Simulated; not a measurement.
# Preparing AlGaN2 (P3m1) as a host crystal, part 2 of 2

Before any defect goes in: AlGaN2 (P3m1) at rest, and how it screens a charge.

Plane-wave PAW DFT, PBEsol; relaxation of the host's cell and atoms; PAW set soft_1 (the session's first sound run).

So far. Step 3 (Dielectric tensors of the host): The principal values of the electronic dielectric tensor are 5.11, 5.11 and 5.28. The principal values of the static dielectric tensor are 9.11, 9.11 and 10.27.

### 5. Self-consistent run

This step: plane-wave PAW DFT, PBEsol; single point of the defect-free supercell, a test of its k-points; PAW set soft_1.

System of this step: AlGaN2 (P3m1). Symmetry: P3m1, No. 156, trigonal system. The conventional cell has a = 3.147 Å, b = 3.147 Å, c = 5.096 Å, α = 90.00°, β = 90.00°, γ = 120.00°. Nearest to Al lie 4 N at 1.90 to 1.91 Å. Nearest to Ga lie 4 N at 1.93 to 1.96 Å. N has 3 Al at 1.91 Å and 1 Ga at 1.96 Å nearest. Nearest to N lie 1 Al at 1.90 Å and 3 Ga at 1.93 Å. Farther neighbours and most contacts between anions are not listed.

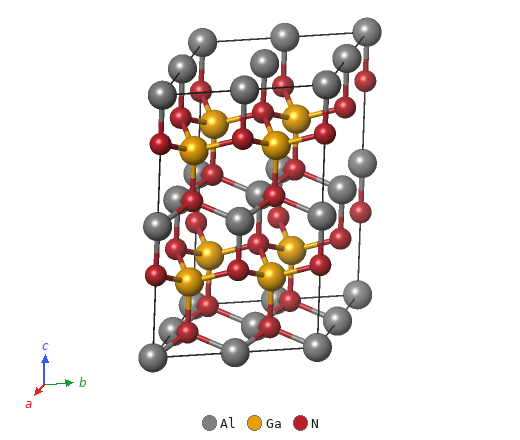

The cell of this step (aluminium grey, gallium orange, nitrogen red). Bonds to atoms that aren't drawn are left out. Some periodic images of atoms are drawn too.

File pristine.sampling/input.yaml:

```yaml
crystal:
  lattice:
    - [6.2932120508, 0.0, 0.0]
    - [-3.1466060254, 5.4500815074, 0.0]
    - [0.0, 0.0, 10.1928153894]
  atoms:
    - { symbol: Al, position: [0.0, 0.0, 0.4997631848] }
    - { symbol: Ga, position: [0.3333333334, 0.1666666666, 0.2486027789] }
    - { symbol: "N", position: [0.3333333334, 0.1666666666, 0.056268197] }
    - { symbol: "N", position: [0.0, 0.0, 0.3135658443] }
    - { symbol: Al, position: [0.0, 0.0, 0.9997631848] }
    - { symbol: Ga, position: [0.3333333334, 0.1666666666, 0.7486027789] }
    - { symbol: "N", position: [0.3333333334, 0.1666666666, 0.556268197] }
    - { symbol: "N", position: [0.0, 0.0, 0.8135658443] }
    - { symbol: Al, position: [0.0, 0.5, 0.4997631848] }
    - { symbol: Ga, position: [0.3333333334, 0.6666666666, 0.2486027789] }
    - { symbol: "N", position: [0.3333333334, 0.6666666666, 0.056268197] }
    - { symbol: "N", position: [0.0, 0.5, 0.3135658443] }
    - { symbol: Al, position: [0.0, 0.5, 0.9997631848] }
    - { symbol: Ga, position: [0.3333333334, 0.6666666666, 0.7486027789] }
    - { symbol: "N", position: [0.3333333334, 0.6666666666, 0.556268197] }
    - { symbol: "N", position: [0.0, 0.5, 0.8135658443] }
    - { symbol: Al, position: [0.5, 0.0, 0.4997631848] }
    - { symbol: Ga, position: [0.8333333333, 0.1666666666, 0.2486027789] }
    - { symbol: "N", position: [0.8333333333, 0.1666666666, 0.056268197] }
    - { symbol: "N", position: [0.5, 0.0, 0.3135658443] }
    - { symbol: Al, position: [0.5, 0.0, 0.9997631848] }
    - { symbol: Ga, position: [0.8333333333, 0.1666666666, 0.7486027789] }
    - { symbol: "N", position: [0.8333333333, 0.1666666666, 0.556268197] }
    - { symbol: "N", position: [0.5, 0.0, 0.8135658443] }
    - { symbol: Al, position: [0.5, 0.5, 0.4997631848] }
    - { symbol: Ga, position: [0.8333333333, 0.6666666666, 0.2486027789] }
    - { symbol: "N", position: [0.8333333333, 0.6666666666, 0.056268197] }
    - { symbol: "N", position: [0.5, 0.5, 0.3135658443] }
    - { symbol: Al, position: [0.5, 0.5, 0.9997631848] }
    - { symbol: Ga, position: [0.8333333333, 0.6666666666, 0.7486027789] }
    - { symbol: "N", position: [0.8333333333, 0.6666666666, 0.556268197] }
    - { symbol: "N", position: [0.5, 0.5, 0.8135658443] }
basis:
  ecutwfc: 420
  xc_grid: 2
hamiltonian:
  xc: pbesol
  pseudopotentials: { kind: paw, paw: { folder: soft_1 }, xc_functional: pbe }
kpoints:
  mp_grid: { grid: [1, 1, 1], shift: [0.25, 0.25, 0.25] }
scf:
  occupations: { method: fermi_dirac, width: 0.01 }
  max_iter: 80
```

On the command line:

```bash
> dft run input.yaml --threads 4 --pin off --max-ram 15073MiB --backend cpu --events-out ev --progress --plain --runs-dir out
```

Numbers of over 12 decimals in the logs are rounded to 6 here.

Log:

```text
[...]
Crystal: 32 atoms, lattice volume = 349.598 Å³
Basis set: ecut = 420 eV, 6779 PW (Γ), exchange–correlation on 90×90×144 points (8 copies of the dense FFT grid, shifted against one another)
Bands: 136, of which v1, the nominal top of the filled ones, is band 104 counted from 1 (103 counted from 0)
Symmetry: 8 space group operations
k-points: 1
[...]
SCF iter   1: F=—  HF=-40247.713920 eV  |F-HF|=—  |Δ(HF+E_count)|=         —  Δρ=1.16e-1  dr2=4.52e1  ethr=3.10e-3  ⟨swp⟩=6.0  Hψ=526  notcnv=0
[...]
SCF iter   5: F=—  HF=-40233.835339 eV  |F-HF|=—  |Δ(HF+E_count)|=   3.56e-2  Δρ=1.60e-3  dr2=6.32e-3  ethr=2.96e-5  ⟨swp⟩=2.0  Hψ=223  notcnv=0  defer=8
automatic band count: iteration 5 solves 120 bands in place of 136: the levels show a gap, and the empty bands left out lie too high to hold charge; the band table lists the bands solved (type scf.n_extra_bands for more)
SCF iter   6: F=—  HF=-40233.837998 eV  |F-HF|=—  |Δ(HF+E_count)|=   2.66e-3  Δρ=1.94e-4  dr2=1.09e-4  ethr=3.04e-6  ⟨swp⟩=3.0  Hψ=224  notcnv=0  defer=8
[...]
SCF iter   9: F=-40233.837589 eV  HF=-40233.837589 eV  |F-HF|=3.36e-9  |Δ(HF+E_count)|=   1.23e-7  Δρ=2.63e-6  dr2=2.46e-8  ethr=1.68e-10  ⟨swp⟩=2.0  Hψ=228  notcnv=0
SCF 1 converged in 9 iterations: F = -40233.837589 eV  dr2 = 2.46e-8
[...]
SCF converged after 9 iterations
Free energy (F): -40233.837589 eV
[...]
Internal energy: -40233.837589 eV  (E = F + TS)
E sigma→0 (E₀):  -40233.837589 eV
Fermi energy:    10.562890 eV
[...]
```

Run time: 1.6 s. Hardware: 4 threads of Intel Xeon Platinum 8375C at 2.90GHz (Ice Lake), shared host; peak memory 0.64 GiB.

This step gave:

```yaml
energy_over_dense_mesh: -0.1119 eV/atom
```

### 6. Defect free supercell relaxed from its symmetric sites

This cell, the one that will hold the defects, is built from the relaxed host. Its coarser k-points can move the atoms a little, so it is relaxed from the symmetric sites, as the reference for the test of stability.

This step: plane-wave PAW DFT, PBEsol; relaxation of the defect-free supercell from its symmetric sites; PAW set soft_1.

pristine.symmetric/input.yaml, as its differences from pristine.sampling/input.yaml of step 5:

```diff
@@ -45,3 +45,3 @@
 kpoints:
-  mp_grid: { grid: [1, 1, 1], shift: [0.25, 0.25, 0.25] }
+  mp_grid: { grid: [2, 2, 2], shift: [0.5, 0.5, 0.5] }
 scf:
@@ -49 +49,12 @@
   max_iter: 80
+output:
+  forces: true
+relax:
+  f_tol: 0.01
+  max_steps: 60
+  escape_saddle: false
+checkpoint:
+  write: "../pristine.symmetric.run"
+  compress: false
+  write_wavefunctions: false
+  write_every: 100000
```

Log:

```text
[...]
Warning: crystal.symmetry: narrowed to the stabiliser of the k-point mesh — unitary ops 48 → 16; [...]
[...]
Crystal: 32 atoms, lattice volume = 349.598 Å³
Basis set: ecut = 420 eV, 6779 PW (Γ), exchange–correlation on 90×90×144 points (8 copies of the dense FFT grid, shifted against one another)
Bands: 136, of which v1, the nominal top of the filled ones, is band 104 counted from 1 (103 counted from 0)
Symmetry: 16 space group operations
k-points: 3 of 8 (time reversal used)
[...]
SCF iter   1: F=—  HF=-40245.182945 eV  |F-HF|=—  |Δ(HF+E_count)|=         —  Δρ=1.19e-1  dr2=4.81e1  ethr=3.10e-3  ⟨swp⟩=6.0  Hψ=1564  notcnv=0  defer=2
[...]
SCF iter   8: F=-40230.383763 eV  HF=-40230.383763 eV  |F-HF|=9.21e-8  |Δ(HF+E_count)|=   4.96e-6  Δρ=1.32e-5  dr2=7.15e-7  ethr=1.20e-9  ⟨swp⟩=4.0  Hψ=1182  notcnv=0
SCF 1 converged in 8 iterations: F = -40230.383763 eV  dr2 = 7.15e-7
[...]
relax step   1: F+E_penalty+E_count = -40230.38376306 eV  Δ(F+E_penalty+E_count) = +0.000e0 eV  max|allowed force component| = 2.114e-2 eV/Å  Δτ_max = 0.0000 Å  (8 SCF iters, dr2 threshold 2.50e-6 eV, accepted)
[...]
relax step   2: F+E_penalty+E_count = -40230.38390030 eV  Δ(F+E_penalty+E_count) = -1.372e-4 eV  max|allowed force component| = 1.352e-2 eV/Å  Δτ_max = 0.0010 Å  (6 SCF iters, accepted)
SCF iter   1: F=—  HF=-40230.384436 eV  |F-HF|=—  |Δ(HF+E_count)|=         —  Δρ=1.30e-4  dr2=4.02e-5  ethr=1.39e-7  ⟨swp⟩=2.0  Hψ=832  notcnv=0  defer=71
[...]
SCF iter   6: F=-40230.383970 eV  HF=-40230.383970 eV  |F-HF|=1.02e-10  |Δ(HF+E_count)|=  4.37e-11  Δρ=2.25e-7  dr2=1.09e-10  ethr=1.00e-12  ⟨swp⟩=1.0  Hψ=1057  notcnv=0
SCF 3 converged in 6 iterations: F = -40230.383970 eV  dr2 = 1.09e-10
relax step   3: F+E_penalty+E_count = -40230.38396952 eV  Δ(F+E_penalty+E_count) = -6.922e-5 eV  max|allowed force component| = 1.100e-3 eV/Å  Δτ_max = 0.0009 Å  (6 SCF iters, accepted)
SCF converged after 6 iterations
Free energy (F): -40230.383970 eV
[...]
Internal energy: -40230.383970 eV  (E = F + TS)
E sigma→0 (E₀):  -40230.383970 eV
Fermi energy:    10.297442 eV
[...]
--- Forces (eV/Å), atoms counted from 1 ---
  atom   1  Al     0.00110116    -0.00063575    -0.00013096
  atom   2  Ga     0.00017128    -0.00009889    -0.00017981
  atom   3  N     -0.00083430     0.00048168     0.00021866
  atom   4  N     -0.00043409     0.00025062     0.00009553
  atom   5  Al     0.00110116    -0.00063575    -0.00013096
  atom   6  Ga     0.00017128    -0.00009889    -0.00017981
  atom   7  N     -0.00083430     0.00048168     0.00021866
  atom   8  N     -0.00043409     0.00025062     0.00009553
  atom   9  Al     0.00110116    -0.00063575    -0.00013096
  atom  10  Ga     0.00017128    -0.00009889    -0.00017981
  atom  11  N     -0.00083430     0.00048168     0.00021866
  atom  12  N     -0.00043409     0.00025062     0.00009553
  atom  13  Al     0.00110116    -0.00063575    -0.00013096
  atom  14  Ga     0.00017128    -0.00009889    -0.00017981
  atom  15  N     -0.00083430     0.00048168     0.00021866
  atom  16  N     -0.00043409     0.00025062     0.00009553
  atom  17  Al     0.00110116    -0.00063575    -0.00013096
  atom  18  Ga     0.00017128    -0.00009889    -0.00017981
  atom  19  N     -0.00083430     0.00048168     0.00021866
  atom  20  N     -0.00043409     0.00025062     0.00009553
  atom  21  Al     0.00110116    -0.00063575    -0.00013096
  atom  22  Ga     0.00017128    -0.00009889    -0.00017981
  atom  23  N     -0.00083430     0.00048168     0.00021866
  atom  24  N     -0.00043409     0.00025062     0.00009553
  atom  25  Al     0.00110116    -0.00063575    -0.00013096
  atom  26  Ga     0.00017128    -0.00009889    -0.00017981
  atom  27  N     -0.00083430     0.00048168     0.00021866
  atom  28  N     -0.00043409     0.00025062     0.00009553
  atom  29  Al     0.00110116    -0.00063575    -0.00013096
  atom  30  Ga     0.00017128    -0.00009889    -0.00017981
  atom  31  N     -0.00083430     0.00048168     0.00021866
  atom  32  N     -0.00043409     0.00025062     0.00009553
  max |Σ_I F_I| component: 3.24e-5 eV/Å
--- Relaxed structure (3 steps of the walk, 3 accepted, 0 SCFs on fresh bases) ---
  F+E_penalty+E_count = -40230.38396952 eV   max|allowed force component| = 1.100e-3 eV/Å
  atoms:
    - { symbol: Al, position: [-4.881625532718232e-5, 4.881625532718724e-5, 0.499763] }
    - { symbol: Ga, position: [0.333445, 0.166555, 0.248599] }
    - { symbol: N, position: [0.333155, 0.166845, 0.056288] }
    - { symbol: N, position: [0.000116, -0.000116, 0.313550] }
    - { symbol: Al, position: [-4.881625532718232e-5, 4.881625532718724e-5, 0.999763] }
    - { symbol: Ga, position: [0.333445, 0.166555, 0.748599] }
    - { symbol: N, position: [0.333155, 0.166845, 0.556288] }
    - { symbol: N, position: [0.000116, -0.000116, 0.813550] }
    - { symbol: Al, position: [-4.88162553272109e-5, 0.500049, 0.499763] }
    - { symbol: Ga, position: [0.333445, 0.666555, 0.248599] }
    - { symbol: N, position: [0.333155, 0.666845, 0.056288] }
    - { symbol: N, position: [0.000116, 0.499884, 0.313550] }
    - { symbol: Al, position: [-4.88162553272109e-5, 0.500049, 0.999763] }
    - { symbol: Ga, position: [0.333445, 0.666555, 0.748599] }
    - { symbol: N, position: [0.333155, 0.666845, 0.556288] }
    - { symbol: N, position: [0.000116, 0.499884, 0.813550] }
    - { symbol: Al, position: [0.499951, 4.881625532718724e-5, 0.499763] }
    - { symbol: Ga, position: [0.833445, 0.166555, 0.248599] }
    - { symbol: N, position: [0.833155, 0.166845, 0.056288] }
    - { symbol: N, position: [0.500116, -0.000116, 0.313550] }
    - { symbol: Al, position: [0.499951, 4.881625532718724e-5, 0.999763] }
    - { symbol: Ga, position: [0.833445, 0.166555, 0.748599] }
    - { symbol: N, position: [0.833155, 0.166845, 0.556288] }
    - { symbol: N, position: [0.500116, -0.000116, 0.813550] }
    - { symbol: Al, position: [0.499951, 0.500049, 0.499763] }
    - { symbol: Ga, position: [0.833445, 0.666555, 0.248599] }
    - { symbol: N, position: [0.833155, 0.666845, 0.056288] }
    - { symbol: N, position: [0.500116, 0.499884, 0.313550] }
    - { symbol: Al, position: [0.499951, 0.500049, 0.999763] }
    - { symbol: Ga, position: [0.833445, 0.666555, 0.748599] }
    - { symbol: N, position: [0.833155, 0.666845, 0.556288] }
    - { symbol: N, position: [0.500116, 0.499884, 0.813550] }
```

Wall time 7.2 s (4 threads); peak memory 1 GiB; 27 s of CPU time.

No atom moved by 0.005 Å in the relaxation.

### 7. Defect free supercell relaxed from displaced atoms

This step: plane-wave PAW DFT, PBEsol; relaxation of the defect-free supercell from random displacements, a test of the host's stability; PAW set soft_1.

pristine.rattled/input.yaml, as its differences from pristine.symmetric/input.yaml of step 6:

```diff
@@ -53,6 +53,6 @@
   f_tol: 0.01
-  max_steps: 60
-  escape_saddle: false
+  max_steps: 120
+  random_displacement: { amplitude: 0.08, seed: 7611 }
 checkpoint:
-  write: "../pristine.symmetric.run"
+  write: "../pristine.rattled.run"
   compress: false
```

Log:

```text
[...]
Crystal: 32 atoms, lattice volume = 349.598 Å³
Basis set: ecut = 420 eV, 6779 PW (Γ), exchange–correlation on 90×90×144 points (8 copies of the dense FFT grid, shifted against one another)
Bands: 136, of which v1, the nominal top of the filled ones, is band 104 counted from 1 (103 counted from 0)
Symmetry: 1 space group operations
k-points: 4 of 8 (time reversal used)
[...]
SCF iter   1: F=—  HF=-40243.850988 eV  |F-HF|=—  |Δ(HF+E_count)|=         —  Δρ=1.19e-1  dr2=4.90e1  ethr=3.10e-3  ⟨swp⟩=5.8  Hψ=2044  notcnv=0  defer=16
[...]
SCF iter   9: F=-40228.809439 eV  HF=-40228.809439 eV  |F-HF|=1.15e-7  |Δ(HF+E_count)|=   7.26e-6  Δρ=8.95e-6  dr2=3.13e-7  ethr=1.20e-9  ⟨swp⟩=2.0  Hψ=1825  notcnv=0
SCF 1 converged in 9 iterations: F = -40228.809439 eV  dr2 = 3.13e-7
[...]
relax step   1: F+E_penalty+E_count = -40228.80943899 eV  Δ(F+E_penalty+E_count) = +0.000e0 eV  max|allowed force component| = 2.380e0 eV/Å  Δτ_max = 0.0000 Å  (9 SCF iters, dr2 threshold 2.50e-6 eV, accepted)
[...]
relax step   2: F+E_penalty+E_count = -40229.96604059 eV  Δ(F+E_penalty+E_count) = -1.157e0 eV  max|allowed force component| = 1.305e0 eV/Å  Δτ_max = 0.0761 Å  (6 SCF iters, dr2 threshold 1.00e-4 eV, accepted)
relax step   3: F+E_penalty+E_count = -40230.38302071 eV  Δ(F+E_penalty+E_count) = -4.170e-1 eV  max|allowed force component| = 5.033e-2 eV/Å  Δτ_max = 0.0548 Å  (6 SCF iters, dr2 threshold 1.00e-4 eV, accepted)
relax step   4: F+E_penalty+E_count = -40230.38302191 eV  Δ(F+E_penalty+E_count) = -1.202e-6 eV  max|allowed force component| = 5.075e-2 eV/Å  Δτ_max = 0.0000 Å  (6 SCF iters, accepted)
relax step   5: F+E_penalty+E_count = -40230.38377710 eV  Δ(F+E_penalty+E_count) = -7.552e-4 eV  max|allowed force component| = 2.281e-2 eV/Å  Δτ_max = 0.0064 Å  (6 SCF iters, dr2 threshold 1.61e-7 eV, accepted)
relax step   6: F+E_penalty+E_count = -40230.38393632 eV  Δ(F+E_penalty+E_count) = -1.592e-4 eV  max|allowed force component| = 1.120e-2 eV/Å  Δτ_max = 0.0033 Å  (6 SCF iters, dr2 threshold 1.05e-7 eV, accepted)
SCF iter   1: F=—  HF=-40230.384461 eV  |F-HF|=—  |Δ(HF+E_count)|=         —  Δρ=1.29e-4  dr2=3.15e-5  ethr=1.41e-7  ⟨swp⟩=2.0  Hψ=1109  notcnv=0  defer=95
[...]
SCF iter   6: F=-40230.383970 eV  HF=-40230.383970 eV  |F-HF|=8.73e-11  |Δ(HF+E_count)|=  2.47e-10  Δρ=2.35e-7  dr2=1.32e-10  ethr=1.00e-12  ⟨swp⟩=1.0  Hψ=1666  notcnv=0
SCF 7 converged in 6 iterations: F = -40230.383970 eV  dr2 = 1.32e-10
relax step   7: F+E_penalty+E_count = -40230.38397017 eV  Δ(F+E_penalty+E_count) = -3.385e-5 eV  max|allowed force component| = 4.754e-4 eV/Å  Δτ_max = 0.0009 Å  (6 SCF iters, accepted)
SCF converged after 6 iterations
Free energy (F): -40230.383970 eV
[...]
Internal energy: -40230.383970 eV  (E = F + TS)
E sigma→0 (E₀):  -40230.383970 eV
Fermi energy:    10.297436 eV
[...]
--- Forces (eV/Å), atoms counted from 1 ---
  atom   1  Al     0.00001619    -0.00021974     0.00044317
  atom   2  Ga     0.00014486    -0.00011851    -0.00008831
  atom   3  N     -0.00004918     0.00024204     0.00008532
  atom   4  N     -0.00008719     0.00011001     0.00002844
  atom   5  Al    -0.00019125    -0.00042649    -0.00027686
  atom   6  Ga    -0.00007056    -0.00009649    -0.00011006
  atom   7  N     -0.00012286     0.00009367    -0.00012685
  atom   8  N     -0.00001713     0.00034314     0.00029616
  atom   9  Al     0.00005469    -0.00043126     0.00004712
  atom  10  Ga     0.00007740    -0.00007751    -0.00007237
  atom  11  N     -0.00003287     0.00030971    -0.00003662
  atom  12  N      0.00004810     0.00023990    -0.00003868
  atom  13  Al    -0.00001614    -0.00047681     0.00011798
  atom  14  Ga    -0.00007616    -0.00015021    -0.00006974
  atom  15  N      0.00002553     0.00020306    -0.00015713
  atom  16  N      0.00012129     0.00041872    -0.00002672
  atom  17  Al     0.00020025    -0.00027393     0.00024513
  atom  18  Ga     0.00009899    -0.00009340    -0.00010137
  atom  19  N      0.00003667     0.00018072    -0.00001476
  atom  20  N     -0.00019024     0.00008859    -0.00002713
  atom  21  Al     0.00007302    -0.00043820    -0.00009213
  atom  22  Ga     0.00012989    -0.00021155    -0.00019923
  atom  23  N     -0.00008473     0.00017667    -0.00012960
  atom  24  N      0.00008692     0.00022661     0.00015213
  atom  25  Al    -0.00009594    -0.00024579     0.00018036
  atom  26  Ga    -0.00000008     0.00003649    -0.00010346
  atom  27  N      0.00008300     0.00040614     0.00011590
  atom  28  N     -0.00014765     0.00017938     0.00004935
  atom  29  Al     0.00002288    -0.00038075    -0.00023256
  atom  30  Ga    -0.00012453    -0.00030885    -0.00001906
  atom  31  N     -0.00003359     0.00028528    -0.00002302
  atom  32  N      0.00012231     0.00036527     0.00021335
  max |Σ_I F_I| component: 4.41e-5 eV/Å
--- Relaxed structure (7 steps of the walk, 7 accepted, 0 SCFs on fresh bases) ---
  F+E_penalty+E_count = -40230.38397017 eV   max|allowed force component| = 4.754e-4 eV/Å
  atoms:
    - { symbol: Al, position: [0.002451, 0.000242, 0.500422] }
    - { symbol: Ga, position: [0.335931, 0.166754, 0.249261] }
    - { symbol: N, position: [0.335647, 0.167043, 0.056952] }
    - { symbol: N, position: [0.002600, 8.294611265898917e-5, 0.314212] }
    - { symbol: Al, position: [0.002453, 0.000244, 1.000427] }
    - { symbol: Ga, position: [0.335929, 0.166752, 0.749261] }
    - { symbol: N, position: [0.335647, 0.167043, 0.556952] }
    - { symbol: N, position: [0.002597, 8.072421445506374e-5, 0.814213] }
    - { symbol: Al, position: [0.002451, 0.500242, 0.500426] }
    - { symbol: Ga, position: [0.335930, 0.666753, 0.249262] }
    - { symbol: N, position: [0.335646, 0.667043, 0.056953] }
    - { symbol: N, position: [0.002599, 0.500082, 0.314215] }
    - { symbol: Al, position: [0.002452, 0.500245, 1.000424] }
    - { symbol: Ga, position: [0.335929, 0.666751, 0.749262] }
    - { symbol: N, position: [0.335646, 0.667042, 0.556953] }
    - { symbol: N, position: [0.002595, 0.500080, 0.814213] }
    - { symbol: Al, position: [0.502450, 0.000242, 0.500424] }
    - { symbol: Ga, position: [0.835931, 0.166754, 0.249261] }
    - { symbol: N, position: [0.835647, 0.167044, 0.056952] }
    - { symbol: N, position: [0.502601, 8.395510833820246e-5, 0.314213] }
    - { symbol: Al, position: [0.502452, 0.000244, 1.000426] }
    - { symbol: Ga, position: [0.835927, 0.166752, 0.749262] }
    - { symbol: N, position: [0.835646, 0.167041, 0.556953] }
    - { symbol: N, position: [0.502595, 8.01515928476996e-5, 0.814214] }
    - { symbol: Al, position: [0.502452, 0.500242, 0.500424] }
    - { symbol: Ga, position: [0.835931, 0.666751, 0.249261] }
    - { symbol: N, position: [0.835644, 0.667041, 0.056952] }
    - { symbol: N, position: [0.502601, 0.500083, 0.314213] }
    - { symbol: Al, position: [0.502451, 0.500243, 1.000426] }
    - { symbol: Ga, position: [0.835931, 0.666755, 0.749261] }
    - { symbol: N, position: [0.835646, 0.667042, 0.556952] }
    - { symbol: N, position: [0.502596, 0.500080, 0.814213] }
```

The job ended after 23 s (4 threads; peak memory 1.2 GiB).

Step by step:

```csv
step,energy less that of the first step (eV),largest force component (eV/Å)
1,0.0000,2.3801
2,-1.1566,1.3050
3,-1.5736,0.0503
4,-1.5736,0.0507
5,-1.5743,0.0228
6,-1.5745,0.0112
7,-1.5745,0.0005
```

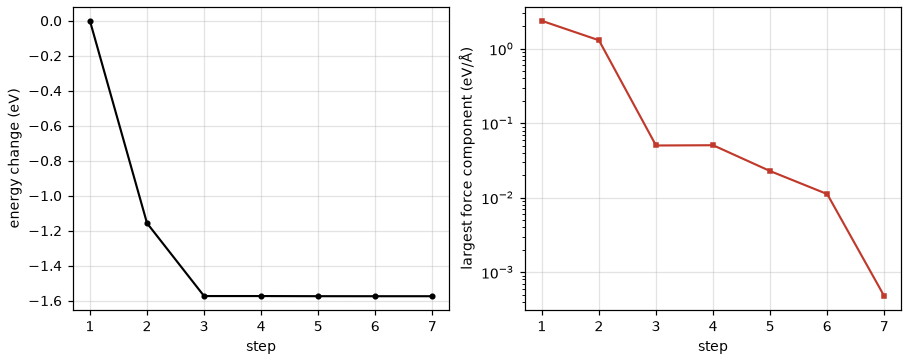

Energy and largest force along the relaxation.

The relaxation ends 49 meV an atom lower than the displaced start, with a largest force component of 4.7e-4 eV/Å.

### 8. Results

* primitive cell vectors, lengths: 3.147, 3.147, 5.096 Å
* electronic dielectric constant: principal values (5.11, 5.11, 5.28)
* static dielectric constant: principal values (9.11, 9.11, 10.27)
* gap on the k-mesh of the response run (PBEsol): 2.82 eV
* supercell relaxed in its symmetry less the displaced and relaxed one: 0.000 eV
* energy an atom at one point at (¼, ¼, ¼) less that on the dense mesh: -0.112 eV

Step 7: The energy fell by 1.575 eV from the randomly displaced start; the atoms end within 0.005 Å of the sites as typed, once the mean shift is taken out. The displaced cell ends within 0.01 eV of the symmetric one relaxed in its symmetry, so no lower structure shows in this supercell. The k-mesh can miss the band edges, so this gap is an upper bound at this level. All at zero temperature.

[Logs are printed without paths, hosts, clocks, repeated set-up lines and the standing remarks that a program may print on its own settings, such as how far it seeks lower states.]

[Hosts, paths, dates, database ids (printed as entryN), source tags and the programs' standing remarks are cut or masked in the printed files.]

[Runs of the host that timed out are not shown.]

[For some hosts the program warned that the k-mesh of the response run may be too coarse for force constants and the static dielectric constant; such warnings are not always shown.]

[The program warned that the k-mesh of a response run behind this text may be too coarse: force constants, and the static dielectric constant and all else formed from them, are not shown converged.]
